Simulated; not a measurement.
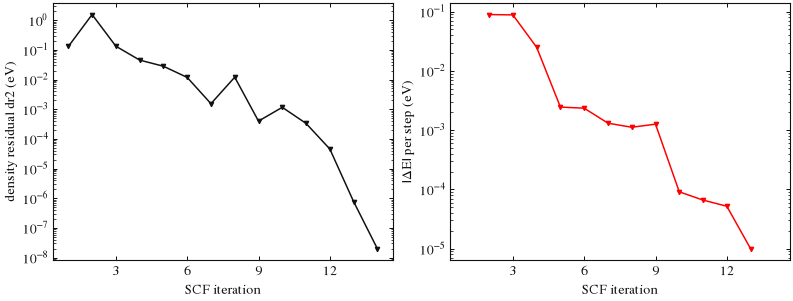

The plot shows the SCF iterations of a calculation: density residual dr2, step-to-step change of the Harris–Foulkes energy. Energy differences below 3 × 10⁻⁶ eV aren't drawn. The starting density is a sum of atomic densities corrected by a trained network.

YbMg₂Bi₂ (5 atoms in the cell), run with an electronic-structure code.

```
crystal:
  lattice:
    - [4.793862507474, -2.886746344866e-11, 0.0]
    - [-2.396931253712, 4.151606713737, 0.0]
    - [0.0, 0.0, 7.6446306212]
  atoms:
    - { symbol: Yb, position: [0.0, 0.0, 0.0] }
    - { symbol: Mg, position: [0.6666666666667, 0.3333333333333, 0.6305613224] }
    - { symbol: Mg, position: [0.3333333333333, 0.6666666666667, 0.3694386776] }
    - { symbol: Bi, position: [0.6666666666667, 0.3333333333333, 0.2372162239] }
    - { symbol: Bi, position: [0.3333333333333, 0.6666666666667, 0.7627837761] }
basis:
  ecutwfc: 420
  ecutrho_ratio: 4
kpoints:
  mp_grid: { grid: [8, 8, 4] }
hamiltonian:
  xc: pbe
scf:
  occupations: { method: gaussian, width: 0.05 }
  n_extra_bands: 8
output:
  forces: true
  stress: true
```

Command:
```bash
dft run input.yaml --threads 4 --pin off --max-ram 7168MiB --backend cpu --events-out ev --progress --plain --runs-dir out
```

Was self-consistency reached?

It converged, after 14 iterations. The residual falls unevenly and jumps up by a factor of two or more 3 times on the way down.

Read the residual at the first and at the last step drawn.

It starts near 0.1 and ends near 2 × 10⁻⁸ eV.

The run behind this (5 atoms in its input) took 5 s of wall time on 4 threads of Arm Neoverse V2, with a peak memory of 0.6 GiB. The host was shared with other jobs. The program was a development build.
